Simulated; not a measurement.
# W6CO: geometry relaxation (part 1 of 2)

- system: W6CO (slab, 8 atoms in the cell)
- method: DFT PBEsol, scalar-relativistic, plane waves, PAW, PAW set soft_1, no spin polarisation

The structure derives from an entry of the Crystallography Open Database. The input holds or restrains some coordinates. Forces given for the steps count only the free coordinates. Figures and captions count atoms from 1; the log counts them from 0 in places.

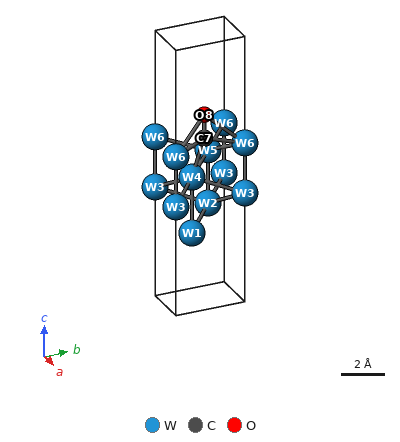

*The input geometry (ball-and-stick view of the cell of the calculation, with the vacuum cut short, seen slightly off an axis; atoms are numbered from 1 in the order of the input). An atom can appear more than once, as a periodic image.*

Input:
```yaml
crystal:
  lattice:
    - [4.4611858937, 0.0, 0.0]
    - [-2.2305929468, 3.8635003149, 0.0]
    - [0.0, 0.0, 20.907439836]
  atoms:
    - { symbol: W, position: [0.6666666667, 0.3333333333, 0.1913194552] }
    - { symbol: W, position: [0.3333333333, 0.6666666667, 0.2348750395] }
    - { symbol: W, position: [0.0, 0.0, 0.2784306238] }
    - { symbol: W, position: [0.6666666667, 0.3333333333, 0.3213647026] }
    - { symbol: W, position: [0.3333333333, 0.6666666667, 0.358676775] }
    - { symbol: W, position: [0.0, 0.0, 0.3949522228] }
    - { symbol: C, position: [0.8888888889, 0.4444444444, 0.4185678885] }
    - { symbol: O, position: [0.8888888889, 0.4444444444, 0.4735722319] }
basis:
  ecutwfc: 420
kpoints:
  mp_grid: { grid: [6, 6, 1] }
hamiltonian:
  xc: pbesol
  pseudopotentials: { kind: paw, paw: { folder: soft_1 } }
scf:
  occupations: { method: gaussian, width: 0.1 }
output:
  forces: true
  eigenvalues: true
  write_density: true
  write_potential: true
  elf: true
  volumetric_format: npy
relax:
  adjacent_minimum: "off"
  f_tol: 0.025
  max_steps: 16
  constraints: [{ sites: [0, 1, 2, 3, 4, 5] }, { sites: [6, 7], fix: xy }]
efield:
  axis: 3
  dipole_correction: true
  ramp_width: 0.04
```

Machine: 2 threads of Arm Neoverse N1, 98 GiB of memory available, shared host.

Launched with:
```bash
dft run input.yaml --threads 2 --pin off --max-ram 6144MiB --backend cpu --events-out ev --progress --plain --runs-dir out
```

Output:
```
Warning: [file] the record states the generating functional pbe (its physics header spells it `PBE`), which answers neither for hamiltonian.xc's functional nor for the pbesol family's — results may be inconsistent (PPs are generated against a specific XC)
Warning: [file] the record states the generating functional pbe (its physics header spells it `PBE`), which answers neither for hamiltonian.xc's functional nor for the pbesol family's — results may be inconsistent (PPs are generated against a specific XC)
Warning: [file] the record states the generating functional pbe (its physics header spells it `PBE`), which answers neither for hamiltonian.xc's functional nor for the pbesol family's — results may be inconsistent (PPs are generated against a specific XC)
Engine: dft, aarch64-unknown-linux-gnu
Pseudopotentials: kind: paw
Pseudopotential: W, paw, valence charge 14, recommended cutoff 420 eV (normal), [file]
Pseudopotential: C, paw, valence charge 4, recommended cutoff 420 eV (normal), [file]
Pseudopotential: O, paw, valence charge 6, recommended cutoff 420 eV (normal), [file]
Functional definition: PBEsol
  exchange = pbesol_x
  correlation = pbesol_c
Crystal: 8 atoms, lattice volume = 360.356 Å³
Basis set: ecut = 420 eV, 7035 PW (Γ), exchange–correlation on 60×60×288 points (8 copies of the dense FFT grid, shifted against one another)
Bands: 57, of which v1, the nominal top of the filled ones, is band 47 counted from 1 (46 counted from 0)
Symmetry: 2 space group operations
Space group: Cm (ITA 8), of the structure as read, at distance tolerance 7.1e-5 Å
k-points: 13 of 36 (time reversal used)
Non-local potential: W, projectors of the file, l = 0: 3, l = 1: 2, l = 2: 2, l = 3: 1
Non-local potential: C, projectors of the file, l = 0: 2, l = 1: 2, l = 2: 1
Non-local potential: O, projectors of the file, l = 0: 2, l = 1: 2, l = 2: 1
PAW form: soft (Blöchl's): semilocal exchange-correlation on the pseudo side does not see the compensation charge
PAW frozen core: W, regenerated for the run's functional, and the local potential with it (the file was generated under x = pbe(κ = 0.804, μ = 0.2195149727645171), c = pbe(β = 0.06672455060314922))
PAW frozen core: C, regenerated for the run's functional, and the local potential with it (the file was generated under x = pbe(κ = 0.804, μ = 0.2195149727645171), c = pbe(β = 0.06672455060314922))
PAW frozen core: O, regenerated for the run's functional, and the local potential with it (the file was generated under x = pbe(κ = 0.804, μ = 0.2195149727645171), c = pbe(β = 0.06672455060314922))
PAW one-centre angular grid: W, 590 points (default); XC on 64 Gauss nodes
PAW one-centre angular grid: C, 110 points (default); XC on 64 Gauss nodes
PAW one-centre angular grid: O, 110 points (default); XC on 64 Gauss nodes
Initial density: superposition of atomic densities (neutral atoms: chi_scale 0, normalization atom)
Initial wavefunctions: pseudopotential atomic-orbital guess
Functional: x = pbesol(κ = 0.804, μ = 0.12345679012345678), c = pbesol(β = 0.046)
SCF iter   1: F=—  HF=-62348.814564 eV  |F-HF|=—  |Δ(HF+E_count)|=         —  Δρ=5.37e-2  dr2=3.71e1  ethr=3.10e-3  p=-0.000 e·Å  D=-1.26e-6 V/Å  ΔV_dip=0.00 eV  dr2_dipole=3.91e0  V_vac-E_F(+/−)=7.11/7.11 eV  ⟨swp⟩=8.1  Hψ=3645  notcnv=0
efield: sawtooth ramp at fractional position 0.8124 (placed from the atoms, in the widest stretch of the axis that holds none; the zero of the levels goes with the place), width 0.0400; the density the first Hamiltonian is built on has a dipole p = -0.000 e·Å; the dipole correction subtracts the counter field D = -1.26e-6 V/Å, which shifts the + side's vacuum level by +0.00 eV against the − side's; the planar-averaged density in the ramp window peaks in size at 1.8e-6 e/Å³
preconditioner: auto → LDOS  [metal: Δε(μ)=0.081 eV  Ē_g=5.988 eV  σ=0.100 eV  W_gap=0.42  n_scr=68 (ndim 8)  ℏωp=13.0 eV  f_vac=0.595  D(μ)=3.43/eV (n_scr^D=8)  β→1.0]
SCF iter   2: F=—  HF=-62353.866038 eV  |F-HF|=—  |Δ(HF+E_count)|=    5.05e0  Δρ=7.02e-2  dr2=1.51e2  ethr=3.10e-3  p=-0.332 e·Å  D=-1.67e-1 V/Å  ΔV_dip=3.48 eV  dr2_dipole=2.14e1  V_vac-E_F(+/−)=3.70/0.22 eV  ⟨swp⟩=9.4  Hψ=2863  notcnv=0  defer=34  recentre
SCF iter   3: F=—  HF=-62343.905592 eV  |F-HF|=—  |Δ(HF+E_count)|=    9.96e0  Δρ=1.93e-2  dr2=5.53e0  ethr=3.10e-3  p=-0.061 e·Å  D=-3.08e-2 V/Å  ΔV_dip=0.64 eV  dr2_dipole=2.67e-1  V_vac-E_F(+/−)=5.94/5.30 eV  ⟨swp⟩=4.8  Hψ=2072  notcnv=0  defer=25
SCF iter   4: F=—  HF=-62343.192688 eV  |F-HF|=—  |Δ(HF+E_count)|=   7.13e-1  Δρ=4.48e-3  dr2=4.39e-1  ethr=3.10e-3  p=-0.068 e·Å  D=-3.43e-2 V/Å  ΔV_dip=0.72 eV  dr2_dipole=8.62e-2  V_vac-E_F(+/−)=5.23/4.51 eV  ⟨swp⟩=2.7  Hψ=1236  notcnv=0  defer=31
SCF iter   5: F=—  HF=-62343.182870 eV  |F-HF|=—  |Δ(HF+E_count)|=   9.82e-3  Δρ=2.57e-3  dr2=9.26e-2  ethr=4.67e-4  p=-0.073 e·Å  D=-3.68e-2 V/Å  ΔV_dip=0.77 eV  dr2_dipole=7.27e-3  V_vac-E_F(+/−)=5.05/4.28 eV  ⟨swp⟩=2.2  Hψ=1109  notcnv=0  defer=31
SCF iter   6: F=—  HF=-62343.173726 eV  |F-HF|=—  |Δ(HF+E_count)|=   9.14e-3  Δρ=9.06e-4  dr2=9.55e-3  ethr=9.85e-5  p=-0.077 e·Å  D=-3.86e-2 V/Å  ΔV_dip=0.81 eV  dr2_dipole=1.09e-4  V_vac-E_F(+/−)=5.00/4.20 eV  ⟨swp⟩=2.5  Hψ=1128  notcnv=0  defer=31
SCF iter   7: F=—  HF=-62343.173660 eV  |F-HF|=—  |Δ(HF+E_count)|=   6.52e-5  Δρ=3.54e-4  dr2=2.26e-3  ethr=1.02e-5  p=-0.080 e·Å  D=-4.03e-2 V/Å  ΔV_dip=0.84 eV  dr2_dipole=1.18e-4  V_vac-E_F(+/−)=4.98/4.14 eV  ⟨swp⟩=2.0  Hψ=983  notcnv=0  defer=31
SCF iter   8: F=—  HF=-62343.173529 eV  |F-HF|=—  |Δ(HF+E_count)|=   1.32e-4  Δρ=1.15e-4  dr2=1.84e-4  ethr=2.40e-6  p=-0.084 e·Å  D=-4.24e-2 V/Å  ΔV_dip=0.89 eV  dr2_dipole=1.52e-7  V_vac-E_F(+/−)=4.97/4.09 eV  ⟨swp⟩=2.1  Hψ=870  notcnv=0  defer=31
SCF iter   9: F=—  HF=-62343.173555 eV  |F-HF|=—  |Δ(HF+E_count)|=   2.68e-5  Δρ=5.41e-5  dr2=2.52e-5  ethr=1.96e-7  p=-0.087 e·Å  D=-4.38e-2 V/Å  ΔV_dip=0.92 eV  dr2_dipole=2.33e-6  V_vac-E_F(+/−)=4.97/4.06 eV  ⟨swp⟩=2.2  Hψ=1073  notcnv=0  defer=31
SCF iter  10: F=-62343.173564 eV  HF=-62343.173566 eV  |F-HF|=1.14e-6  |Δ(HF+E_count)|=   1.01e-5  Δρ=2.63e-5  dr2=5.84e-6  ethr=1.66e-8  p=-0.088 e·Å  D=-4.43e-2 V/Å  ΔV_dip=0.93 eV  dr2_dipole=4.12e-8  V_vac-E_F(+/−)=4.97/4.05 eV  ⟨swp⟩=25.6  Hψ=8641  notcnv=0
SCF 1 converged in 10 iterations: F = -62343.173564 eV  dr2 = 5.84e-6
  greatest PAW one-centre occupation: 0.999 electrons in one spin orbital (limit 2), on the W atom at site 1 (counted from 0), in its partial waves of l = 0
relax step   1: F+E_penalty+E_count = -62343.17356436 eV  Δ(F+E_penalty+E_count) = +0.000e0 eV  max|allowed force component| = 7.399e0 eV/Å  Δτ_max = 0.0000 Å  (10 SCF iters, dr2 threshold 1.56e-5 eV, accepted)
Initial density: handed on by an earlier stage of this run
Initial wavefunctions: those handed on with the density
iter 1 solved again at ethr=3.33e-4 eV; its pass at ethr=3.10e-3 eV (dr2=3.13e-1 eV) is discarded
SCF iter   1: F=—  HF=-62343.615099 eV  |F-HF|=—  |Δ(HF+E_count)|=         —  Δρ=1.12e-2  dr2=3.17e-1  ethr=3.33e-4  p=-0.088 e·Å  D=-4.43e-2 V/Å  ΔV_dip=0.93 eV  dr2_dipole=2.57e-2  V_vac-E_F(+/−)=4.99/4.07 eV  ⟨swp⟩=2.0  Hψ=2872  notcnv=0  defer=18
efield: sawtooth ramp at fractional position 0.8124 (handed on by an earlier solve), width 0.0400; the density the first Hamiltonian is built on has a dipole p = -0.088 e·Å; the dipole correction subtracts the counter field D = -4.43e-2 V/Å, which shifts the + side's vacuum level by +0.93 eV against the − side's; the planar-averaged density in the ramp window peaks in size at 1.3e-6 e/Å³
preconditioner: auto → LDOS  [metal: Δε(μ)=0.069 eV  Ē_g=5.227 eV  σ=0.100 eV  W_gap=0.35  n_scr=68 (ndim 8)  ℏωp=13.0 eV  f_vac=0.601  D(μ)=6.42/eV (n_scr^D=40)  β→1.0]
SCF iter   2: F=—  HF=-62343.565021 eV  |F-HF|=—  |Δ(HF+E_count)|=   5.01e-2  Δρ=4.77e-3  dr2=1.34e-1  ethr=3.33e-4  p=-0.146 e·Å  D=-7.33e-2 V/Å  ΔV_dip=1.53 eV  dr2_dipole=5.26e-3  V_vac-E_F(+/−)=5.58/4.05 eV  ⟨swp⟩=3.0  Hψ=1298  notcnv=0  defer=18
SCF iter   3: F=—  HF=-62343.538929 eV  |F-HF|=—  |Δ(HF+E_count)|=   2.61e-2  Δρ=9.79e-4  dr2=5.88e-3  ethr=1.43e-4  p=-0.133 e·Å  D=-6.70e-2 V/Å  ΔV_dip=1.40 eV  dr2_dipole=1.90e-4  V_vac-E_F(+/−)=5.44/4.04 eV  ⟨swp⟩=2.6  Hψ=1091  notcnv=0  defer=18
SCF iter   4: F=—  HF=-62343.538667 eV  |F-HF|=—  |Δ(HF+E_count)|=   2.62e-4  Δρ=4.21e-4  dr2=1.51e-3  ethr=6.25e-6  p=-0.135 e·Å  D=-6.76e-2 V/Å  ΔV_dip=1.41 eV  dr2_dipole=8.74e-6  V_vac-E_F(+/−)=5.45/4.04 eV  ⟨swp⟩=3.2  Hψ=1489  notcnv=0  defer=22
SCF iter   5: F=—  HF=-62343.538512 eV  |F-HF|=—  |Δ(HF+E_count)|=   1.55e-4  Δρ=1.15e-4  dr2=9.31e-5  ethr=1.60e-6  p=-0.135 e·Å  D=-6.77e-2 V/Å  ΔV_dip=1.42 eV  dr2_dipole=7.43e-6  V_vac-E_F(+/−)=5.45/4.04 eV  ⟨swp⟩=2.0  Hψ=964  notcnv=0  defer=22
SCF iter   6: F=-62343.538549 eV  HF=-62343.538546 eV  |F-HF|=2.57e-6  |Δ(HF+E_count)|=   3.43e-5  Δρ=3.84e-5  dr2=1.04e-5  ethr=9.91e-8  p=-0.135 e·Å  D=-6.79e-2 V/Å  ΔV_dip=1.42 eV  dr2_dipole=2.50e-8  V_vac-E_F(+/−)=5.46/4.04 eV  ⟨swp⟩=23.2  Hψ=8821  notcnv=0
SCF 2 converged in 6 iterations: F = -62343.538549 eV  dr2 = 1.04e-5
relax step   2: F+E_penalty+E_count = -62343.53854900 eV  Δ(F+E_penalty+E_count) = -3.650e-1 eV  max|allowed force component| = 1.094e0 eV/Å  Δτ_max = 0.1751 Å  (6 SCF iters, dr2 threshold 1.00e-4 eV, accepted)
SCF iter   1: F=—  HF=-62343.552596 eV  |F-HF|=—  |Δ(HF+E_count)|=         —  Δρ=2.49e-3  dr2=1.08e-2  ethr=1.75e-4  p=-0.135 e·Å  D=-6.79e-2 V/Å  ΔV_dip=1.42 eV  dr2_dipole=2.55e-4  V_vac-E_F(+/−)=5.46/4.04 eV  ⟨swp⟩=2.4  Hψ=1368  notcnv=0  defer=23
efield: sawtooth ramp at fractional position 0.8124 (handed on by an earlier solve), width 0.0400; the density the first Hamiltonian is built on has a dipole p = -0.135 e·Å; the dipole correction subtracts the counter field D = -6.79e-2 V/Å, which shifts the + side's vacuum level by +1.42 eV against the − side's; the planar-averaged density in the ramp window peaks in size at 1.9e-6 e/Å³
preconditioner: auto → LDOS  [metal: Δε(μ)=0.064 eV  Ē_g=5.195 eV  σ=0.100 eV  W_gap=0.33  n_scr=68 (ndim 8)  ℏωp=13.0 eV  f_vac=0.601  D(μ)=6.16/eV (n_scr^D=40)  β→1.0]
SCF iter   2: F=—  HF=-62343.550587 eV  |F-HF|=—  |Δ(HF+E_count)|=   2.01e-3  Δρ=8.88e-4  dr2=5.40e-3  ethr=1.15e-5  p=-0.147 e·Å  D=-7.38e-2 V/Å  ΔV_dip=1.54 eV  dr2_dipole=3.40e-4  V_vac-E_F(+/−)=5.58/4.04 eV  ⟨swp⟩=3.0  Hψ=1236  notcnv=0  defer=24
SCF iter   3: F=—  HF=-62343.549704 eV  |F-HF|=—  |Δ(HF+E_count)|=   8.84e-4  Δρ=1.72e-4  dr2=1.61e-4  ethr=5.74e-6  p=-0.144 e·Å  D=-7.25e-2 V/Å  ΔV_dip=1.52 eV  dr2_dipole=3.87e-7  V_vac-E_F(+/−)=5.55/4.04 eV  ⟨swp⟩=2.1  Hψ=1018  notcnv=0  defer=24
SCF iter   4: F=-62343.549635 eV  HF=-62343.549675 eV  |F-HF|=4.04e-5  |Δ(HF+E_count)|=   2.84e-5  Δρ=7.68e-5  dr2=5.20e-5  ethr=7.96e-8  p=-0.145 e·Å  D=-7.26e-2 V/Å  ΔV_dip=1.52 eV  dr2_dipole=3.39e-7  V_vac-E_F(+/−)=5.56/4.04 eV  ⟨swp⟩=20.0  Hψ=8734  notcnv=0
SCF 3 converged in 4 iterations: F = -62343.549635 eV  dr2 = 5.20e-5
relax step   3: F+E_penalty+E_count = -62343.54963477 eV  Δ(F+E_penalty+E_count) = -1.109e-2 eV  max|allowed force component| = 1.168e-1 eV/Å  Δτ_max = 0.0389 Å  (4 SCF iters, dr2 threshold 7.49e-5 eV, accepted)
SCF iter   1: F=—  HF=-62343.549780 eV  |F-HF|=—  |Δ(HF+E_count)|=         —  Δρ=1.54e-4  dr2=1.20e-4  ethr=2.15e-7  p=-0.145 e·Å  D=-7.26e-2 V/Å  ΔV_dip=1.52 eV  dr2_dipole=2.83e-5  V_vac-E_F(+/−)=5.56/4.04 eV  ⟨swp⟩=3.0  Hψ=1311  notcnv=0
efield: sawtooth ramp at fractional position 0.8124 (handed on by an earlier solve), width 0.0400; the density the first Hamiltonian is built on has a dipole p = -0.145 e·Å; the dipole correction subtracts the counter field D = -7.26e-2 V/Å, which shifts the + side's vacuum level by +1.52 eV against the − side's; the planar-averaged density in the ramp window peaks in size at 1.9e-6 e/Å³
preconditioner: auto → LDOS  [metal: Δε(μ)=0.062 eV  Ē_g=5.193 eV  σ=0.100 eV  W_gap=0.32  n_scr=68 (ndim 8)  ℏωp=13.0 eV  f_vac=0.601  D(μ)=6.14/eV (n_scr^D=40)  β→1.0]
SCF iter   2: F=—  HF=-62343.549782 eV  |F-HF|=—  |Δ(HF+E_count)|=   1.59e-6  Δρ=9.73e-5  dr2=7.69e-5  ethr=1.28e-7  p=-0.146 e·Å  D=-7.33e-2 V/Å  ΔV_dip=1.53 eV  dr2_dipole=8.35e-8  V_vac-E_F(+/−)=5.57/4.04 eV  ⟨swp⟩=4.0  Hψ=1728  notcnv=0
SCF iter   3: F=—  HF=-62343.549768 eV  |F-HF|=—  |Δ(HF+E_count)|=   1.36e-5  Δρ=2.54e-5  dr2=5.39e-6  ethr=8.18e-8  p=-0.146 e·Å  D=-7.32e-2 V/Å  ΔV_dip=1.53 eV  dr2_dipole=3.83e-8  V_vac-E_F(+/−)=5.57/4.04 eV  ⟨swp⟩=2.0  Hψ=1007  notcnv=0
SCF iter   4: F=-62343.549769 eV  HF=-62343.549769 eV  |F-HF|=3.66e-7  |Δ(HF+E_count)|=   8.78e-7  Δρ=6.95e-6  dr2=2.09e-7  ethr=9.08e-10  p=-0.146 e·Å  D=-7.32e-2 V/Å  ΔV_dip=1.53 eV  dr2_dipole=5.27e-9  V_vac-E_F(+/−)=5.57/4.04 eV  ⟨swp⟩=14.5  Hψ=6695  notcnv=0
SCF 4 converged in 4 iterations: F = -62343.549769 eV  dr2 = 2.09e-7
relax step   4: F+E_penalty+E_count = -62343.54976948 eV  Δ(F+E_penalty+E_count) = -1.347e-4 eV  max|allowed force component| = 2.699e-2 eV/Å  Δτ_max = 0.0020 Å  (4 SCF iters, dr2 threshold 8.53e-7 eV, accepted)
SCF iter   1: F=—  HF=-62343.549327 eV  |F-HF|=—  |Δ(HF+E_count)|=         —  Δρ=8.33e-5  dr2=2.97e-5  ethr=5.83e-7  p=-0.146 e·Å  D=-7.32e-2 V/Å  ΔV_dip=1.53 eV  dr2_dipole=8.14e-6  V_vac-E_F(+/−)=5.57/4.04 eV  ⟨swp⟩=2.0  Hψ=1232  notcnv=0
efield: sawtooth ramp at fractional position 0.8124 (handed on by an earlier solve), width 0.0400; the density the first Hamiltonian is built on has a dipole p = -0.146 e·Å; the dipole correction subtracts the counter field D = -7.32e-2 V/Å, which shifts the + side's vacuum level by +1.53 eV against the − side's; the planar-averaged density in the ramp window peaks in size at 1.7e-6 e/Å³
preconditioner: auto → LDOS  [metal: Δε(μ)=0.063 eV  Ē_g=5.192 eV  σ=0.100 eV  W_gap=0.32  n_scr=68 (ndim 8)  ℏωp=13.0 eV  f_vac=0.601  D(μ)=6.16/eV (n_scr^D=40)  β→1.0]
SCF iter   2: F=—  HF=-62343.549777 eV  |F-HF|=—  |Δ(HF+E_count)|=   4.50e-4  Δρ=3.02e-5  dr2=7.91e-6  ethr=3.16e-8  p=-0.146 e·Å  D=-7.33e-2 V/Å  ΔV_dip=1.53 eV  dr2_dipole=1.22e-6  V_vac-E_F(+/−)=5.57/4.04 eV  ⟨swp⟩=2.5  Hψ=1160  notcnv=0
SCF iter   3: F=—  HF=-62343.549777 eV  |F-HF|=—  |Δ(HF+E_count)|=   2.98e-7  Δρ=8.22e-6  dr2=5.77e-7  ethr=8.42e-9  p=-0.146 e·Å  D=-7.33e-2 V/Å  ΔV_dip=1.53 eV  dr2_dipole=4.56e-8  V_vac-E_F(+/−)=5.57/4.04 eV  ⟨swp⟩=3.2  Hψ=1466  notcnv=0
SCF iter   4: F=-62343.549778 eV  HF=-62343.549777 eV  |F-HF|=1.36e-7  |Δ(HF+E_count)|=   1.40e-7  Δρ=1.98e-6  dr2=2.68e-8  ethr=1.06e-10  p=-0.146 e·Å  D=-7.33e-2 V/Å  ΔV_dip=1.53 eV  dr2_dipole=5.96e-10  V_vac-E_F(+/−)=5.57/4.04 eV  ⟨swp⟩=14.9  Hψ=6272  notcnv=0
SCF 5 converged in 4 iterations: F = -62343.549778 eV  dr2 = 2.68e-8
relax step   5: F+E_penalty+E_count = -62343.54977751 eV  Δ(F+E_penalty+E_count) = -8.025e-6 eV  max|allowed force component| = 1.240e-3 eV/Å  Δτ_max = 0.0012 Å  (4 SCF iters, accepted)
```

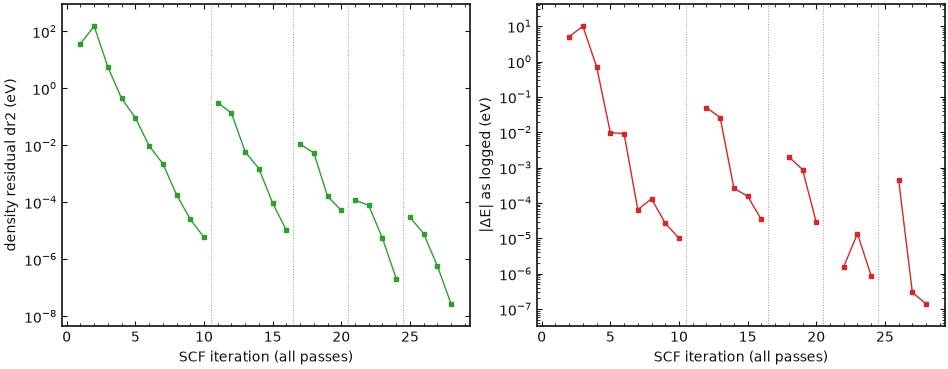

*Convergence of the self-consistent field: density residual dr2 and size of the energy change against the SCF iteration. The dotted lines part the SCF passes of the relaxation: geometry steps, rejected trials and re-solves on a re-selected basis.*

The 5 passes take 4 to 10 iterations each, 28 in all.

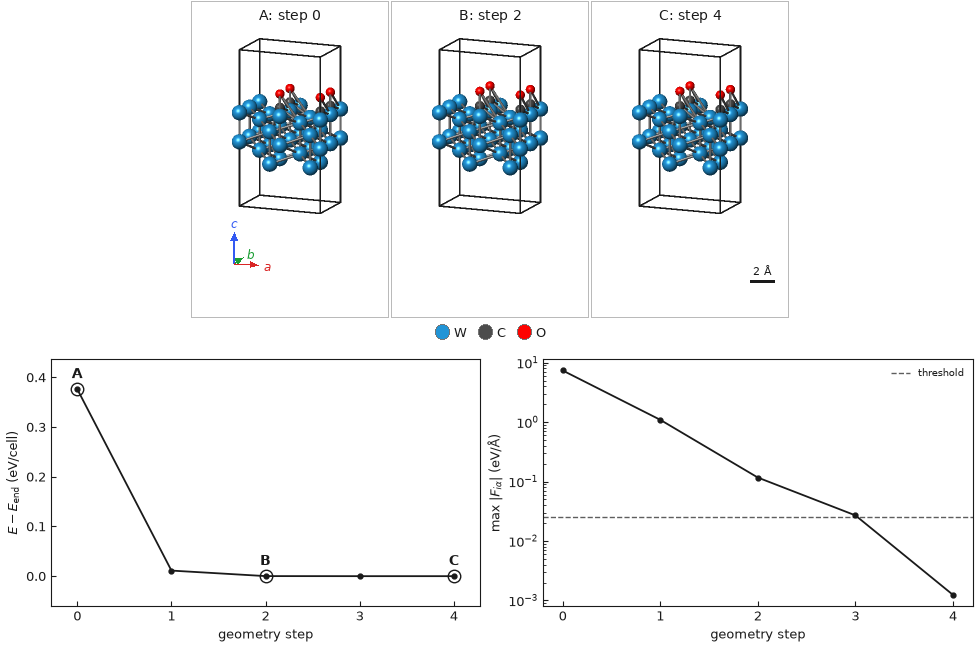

*Frames of the restrained relaxation (ball-and-stick view of the 2 × 2 repeat of the cell, with the vacuum cut short, seen slightly off an axis) above the curves, on which the letters mark them (the first geometry is step 0 here and step 1 in the log).*

Run time: the PBEsol relaxation behind this (8 atoms in its input) took 2.3 min of wall time on 2 threads of Arm Neoverse N1. The machine was shared, so the time is rough. The program was a development build.
